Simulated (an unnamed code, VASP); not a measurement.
# Cross-check of MnAu2 between VASP and the unnamed code

Wanted: the spread between two codes on one cell, functional and k mesh. The cell comes out of the VASP series on this material, whose earlier steps may have relaxed, scaled or displaced it; both programs get it as it stands.

Calculated with the unnamed code; plane waves, with VASP 6.6.1 beside it; relaxation of cell and atoms at PBEsol and relaxation of cell and atoms at LDA.

## Step 1: Starting point

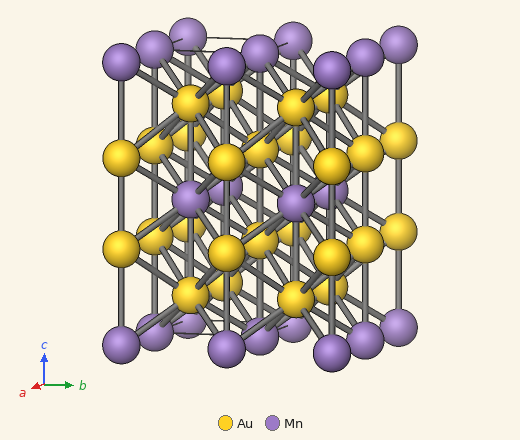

Start, viewed slightly off an axis; gold yellow, manganese light purple. 2×2×1 cells are drawn. This picture shows the conventional cell, with its axes. Some periodic images of atoms are drawn too.

Coordinates:

```xyz
3
Lattice="-1.6687 1.6687 4.3035 1.6687 -1.6687 4.3035 1.6687 1.6687 -4.3035" Properties=species:S:1:pos:R:3 pbc="T T T"
Au    0.0000    0.0000    2.9189
Au    0.0000    0.0000    5.6881
Mn    0.0000    0.0000    0.0000
```

## Step 2: VASP: relaxation of cell and atoms, PBEsol

The relaxed volume is the usual yardstick between codes: its relative difference is about their pressure difference at one cell divided by the bulk modulus.

Lines of VASP's logs that name or quote its potential files are left out.

File INCAR:

```
SYSTEM = MnAu2
PREC = Accurate
ENCUT = 450
EDIFF = 1E-06
NELM = 100
ISMEAR = 1
SIGMA = 0.15
LREAL = .FALSE.
ALGO = Normal
GGA = PS
NBANDS = 28
ISPIN = 2
MAGMOM = 0 0 4
LASPH = .TRUE.
LMAXMIX = 4
LORBIT = 11
LWAVE = .FALSE.
LCHARG = .FALSE.
KPAR = 4
IBRION = 2
NSW = 50
ISIF = 3
EDIFFG = -0.006
```

File POSCAR:

```
MnAu2
1.0
   -1.6686666194      1.6686666194      4.3035025456
    1.6686666194     -1.6686666194      4.3035025456
    1.6686666194      1.6686666194     -4.3035025456
Au Mn
2 1
Direct
    0.3391269458      0.3391269458      0.0000000000
    0.6608730542      0.6608730542      0.0000000000
    0.0000000000      0.0000000000      0.0000000000
```

File KPOINTS:

```
Automatic mesh
0
Gamma
14 14 14
0 0 0
```

PAW data sets: Au and Mn_pv (PBE family, release 64).

The run is started by

```sh
$ mpirun -np 4 vasp_std
```

Numbers of over 12 decimals in the logs are rounded to 6 here.

The program printed:

```text
[banner, memory and clock lines left out]
running    4 mpi-ranks, on    1 nodes
 distrk:  each k-point on    1 cores,    4 groups
 distr:  one band on    1 cores,    1 groups

 POSCAR found type information on POSCAR AuMn
 POSCAR found :  2 types and       3 ions
|                                                                             |
|               ----> ADVICE to this user running VASP <----                  |
|                                                                             |
|     You enforced a specific xc type in the INCAR file but a different       |
|     [... a line on the potential file left out ...]
|     I HOPE YOU KNOW WHAT YOU ARE DOING!                                     |
|                                                                             |

 LDA part: xc-table for (Slater+PW92), standard interpolation
 POSCAR, INCAR and KPOINTS ok, starting setup
 FFT: planning ... GRIDC
 FFT: planning ... GRID_SOFT
 FFT: planning ... GRID
 WAVECAR not read
 entering main loop
       N       E                     dE             d eps       ncg     rms          rms(c)
DAV:   1     0.276574166448E+03    0.27657E+03   -0.16806E+04 27908   0.122E+03
DAV:   2    -0.846077072856E+01   -0.28503E+03   -0.26788E+03 27932   0.338E+02
DAV:   3    -0.192612856610E+02   -0.10801E+02   -0.10635E+02 30468   0.736E+01
DAV:   4    -0.193711174295E+02   -0.10983E+00   -0.10978E+00 30600   0.727E+00
DAV:   5    -0.193731125148E+02   -0.19951E-02   -0.19951E-02 29508   0.985E-01    0.164E+01
DAV:   6    -0.180822451557E+02    0.12909E+01   -0.57821E+00 29208   0.270E+01    0.110E+01
DAV:   7    -0.179168003275E+02    0.16544E+00   -0.17852E+00 29428   0.269E+01    0.890E+00
DAV:   8    -0.177422796906E+02    0.17452E+00   -0.33882E-01 29456   0.681E+00    0.396E+00
DAV:   9    -0.177333244621E+02    0.89552E-02   -0.43514E-02 31608   0.254E+00    0.166E+00
DAV:  10    -0.177353184409E+02   -0.19940E-02   -0.13053E-02 29380   0.117E+00    0.224E-01
DAV:  11    -0.177356203217E+02   -0.30188E-03   -0.10818E-03 29264   0.350E-01    0.737E-02
DAV:  12    -0.177356436197E+02   -0.23298E-04   -0.14029E-04 29828   0.850E-02    0.367E-02
DAV:  13    -0.177356434984E+02    0.12129E-06   -0.85614E-06 30148   0.215E-02
   1 F= -.17735643E+02 E0= -.17735498E+02  d E =-.177356E+02  mag=     3.9639
[...]
2 F= -.17735573E+02 E0= -.17735417E+02  d E =0.706985E-04  mag=     3.9609
[...]
3 F= -.17735631E+02 E0= -.17735481E+02  d E =0.124026E-04  mag=     3.9627
 curvature:  -0.22 expect dE=-0.308E-04 dE for cont linesearch -0.280E-04
 ZBRENT: interpolating
 opt :   0.1862  next Energy=   -17.735650 (dE=-0.655E-05)
 bond charge predicted
       N       E                     dE             d eps       ncg     rms          rms(c)
DAV:   1    -0.177357534499E+02   -0.12193E-03   -0.14810E-03 29484   0.371E-01    0.878E-02
DAV:   2    -0.177356616494E+02    0.91800E-04   -0.34578E-04 29300   0.232E-01    0.823E-02
DAV:   3    -0.177356435885E+02    0.18061E-04   -0.58091E-05 29400   0.129E-01    0.291E-02
DAV:   4    -0.177356419083E+02    0.16802E-05   -0.66332E-06 28780   0.277E-02    0.131E-02
DAV:   5    -0.177356414890E+02    0.41928E-06   -0.46669E-07 14388   0.692E-03
   4 F= -.17735641E+02 E0= -.17735494E+02  d E =0.200937E-05  mag=     3.9634
 curvature:  -0.05 expect dE=-0.232E-06 dE for cont linesearch -0.914E-07
 trial: gam= 0.00000 g(F)=  0.769E-06 g(S)=  0.376E-05 ort =-0.112E-04 (trialstep = 0.837E+00)
 search vector abs. value=  0.453E-05
 reached required accuracy - stopping structural energy minimisation
```

From OUTCAR (step 2):

```text
ion  position               nearest neighbor table
   1  0.339  0.339  0.000-   3 2.74   3 2.74   3 2.74   3 2.74   2 2.77   2 2.81   2 2.81   2 2.81
                             2 2.81   3 2.92
   2  0.661  0.661  0.000-   3 2.74   3 2.74   3 2.74   3 2.74   1 2.77   1 2.81   1 2.81   1 2.81
                             1 2.81   3 2.92
   3  0.000  0.000  0.000-   2 2.74   2 2.74   2 2.74   1 2.74   2 2.74   1 2.74   1 2.74   1 2.74
                             1 2.92   2 2.92

  LATTYP: Found a body centered tetragonal cell.
 ALAT       =     3.3373332388
 C/A-ratio  =     2.5790067923

 Subroutine GETGRP returns: Found 16 space group operations
 (whereof 16 operations were pure point group operations)

The static configuration has the point symmetry D_4h.

 Found    244 irreducible k-points:

   k-points           NKPTS =    244   k-points in BZ     NKDIM =    244   number of bands    NBANDS=     28

   dimension x,y,z NGX =    36 NGY =   36 NGZ =   36
   dimension x,y,z NGXF=    72 NGYF=   72 NGZF=   72

   ENCUT  =  450.0 eV  33.07 Ry    5.75 a.u.   8.49  8.49  8.49*2*pi/ulx,y,z

   NELECT =      35.0000    total number of electrons

 k-points in reciprocal lattice and weights: Automatic mesh
   0.00000000  0.00000000  0.00000000       0.000
   0.07142857  0.00000000  0.00000000       0.003
   0.14285714  0.00000000  0.00000000       0.003
   0.21428571  0.00000000  0.00000000       0.003
   0.28571429  0.00000000 -0.00000000       0.003
   0.35714286  0.00000000 -0.00000000       0.003
   0.42857143  0.00000000  0.00000000       0.003
   0.50000000  0.00000000 -0.00000000       0.001
   0.07142857  0.07142857  0.00000000       0.003
[...]
-0.42857143 -0.42857143  0.42857143       0.001
   0.50000000  0.50000000  0.50000000       0.000

 average (electrostatic) potential at core
       1 -64.5786       2 -64.5786       3 -65.3324

 E-fermi :   9.1922

 spin component 1
 k-point     1 :       0.0000    0.0000    0.0000
  band No.  band energies     occupation
    ...
     15       6.2443      1.00000
     16       6.7290      1.00000
     17       6.7290      1.00000
     18       7.1829      1.00000
     19       7.5681      1.00000
     20      11.5213     -0.00000
     21      11.8050     -0.00000
     22      18.5538      0.00000
     23      18.5538      0.00000
     24      18.8676      0.00000
    ...

 k-point     2 :       0.0714    0.0000    0.0000
  band No.  band energies     occupation
    ...
     15       6.2480      1.00000
     16       6.7216      1.00000
     17       6.9706      1.00000
     18       7.1697      1.00000
     19       7.6326      1.00000
     20      11.2205     -0.00000
     21      12.3103      0.00000
     22      17.1647      0.00000
     23      18.0765      0.00000
     24      18.2629      0.00000
    ...

 k-point     3 :       0.1429    0.0000    0.0000
  band No.  band energies     occupation
    ...
     15       6.3098      1.00000
     16       6.7040      1.00000
     17       7.1374      1.00000
     18       7.2951      1.00000
     19       7.7929      1.00000
     20      10.9222     -0.00000
     21      13.1558      0.00000
     22      15.2380      0.00000
     23      16.8631      0.00000
     24      18.0540      0.00000
    ...

 k-point     4 :       0.2143    0.0000    0.0000
  band No.  band energies     occupation
    ...
     15       6.4014      1.00000
     16       6.7067      1.00000
     17       7.1010      1.00000
     18       7.5530      1.00000
     19       7.9428      1.00000
     20      10.6130     -0.00000
     21      13.2739      0.00000
     22      14.2191      0.00000
     23      15.8710      0.00000
     24      18.1089      0.00000
    ...

 k-point     5 :       0.2857    0.0000   -0.0000
  band No.  band energies     occupation
    ...
     15       6.4772      1.00000
     16       6.8141      1.00000
     17       7.0715      1.00000
     18       7.7531      1.00000
     19       7.9728      1.00000
     20      10.1730     -0.00000
     21      11.5343     -0.00000
     22      14.5298      0.00000
     23      15.9910      0.00000
     24      18.4763      0.00000
    ...

 k-point     6 :       0.3571    0.0000   -0.0000
  band No.  band energies     occupation
    ...
     15       6.5371      1.00000
     16       7.0377      1.00000
     17       7.0679      1.00000
     18       7.8415      1.00000
     19       7.9169      1.00000
     20       9.4727     -0.01189
     21      10.0679     -0.00000
     22      14.1165      0.00000
     23      17.2962      0.00000
     24      19.1484      0.00000
    ...

  Total        0.0108101      0.0108101      0.0004119      0.0000000      0.0000000      0.0000000
  in kB        0.3614635      0.3614635      0.0137715      0.0000000      0.0000000      0.0000000
  external PRESSURE =       0.2455662 kB  Pullay stress =       0.0000000 kB

  energy-cutoff  :      450.00
  volume of cell :       47.92
      direct lattice vectors                 reciprocal lattice vectors
    -1.668502809  1.668502809  4.302897816     0.000000000  0.299669858  0.116200761
     1.668502809 -1.668502809  4.302897816     0.299669858  0.000000000  0.116200761
     1.668502809  1.668502809 -4.302897816     0.299669858  0.299669858  0.000000000

 POSITION                                       TOTAL-FORCE (eV/Angst)
 -----------------------------------------------------------------------------------
      0.00000      0.00000      2.91844        -0.000000     -0.000000     -0.002824
      0.00000      0.00000      5.68736         0.000000      0.000000      0.002824
      0.00000      0.00000      0.00000         0.000000      0.000000     -0.000000
 -----------------------------------------------------------------------------------
    total drift:                               -0.000000     -0.000000     -0.000000

  FREE ENERGIE OF THE ION-ELECTRON SYSTEM (eV)
  ---------------------------------------------------
  free  energy   TOTEN  =       -17.7356414890 eV

  energy  without entropy=      -17.7351994656  energy(sigma->0) =      -17.73549415

 reached required accuracy - stopping structural energy minimisation

 total charge
# of ion       s       p       d       tot
------------------------------------------
    1        0.631   0.429   8.681   9.742
    2        0.631   0.429   8.681   9.742
    3        0.272   6.225   4.961  11.458
--------------------------------------------------
tot          1.534   7.083  22.324  30.941

 magnetization (x)
# of ion       s       p       d       tot
------------------------------------------
    1       -0.033  -0.026   0.097   0.038
    2       -0.033  -0.026   0.097   0.038
    3        0.025   0.015   3.741   3.781
--------------------------------------------------
tot         -0.042  -0.038   3.936   3.856

[... 6 further parts left out ...]
```

CONTCAR:

```
MnAu2
   1.00000000000000
    -1.6685028091616603    1.6685028091616603    4.3028978161906766
     1.6685028091616603   -1.6685028091616603    4.3028978161906766
     1.6685028091616603    1.6685028091616603   -4.3028978161906766
  Au              Mn
     2     1
Direct
     0.3391250195685558    0.3391250195685558    0.0000000000000000
     0.6608749804314442    0.6608749804314442    0.0000000000000000
     0.0000000000000000    0.0000000000000000    0.0000000000000000
```

(Continued in part 2 of 2.)

[Lines on the potential files, build, host, timing and source positions are cut from VASP's logs without a mark.]

[Logs are printed without paths, hosts, clocks, repeated set-up lines and the standing remarks that a program may print on its own settings, such as how far it seeks lower states.]

[Hosts, paths, dates, database ids (printed as entryN), source tags and the programs' standing remarks are cut or masked in the printed files.]
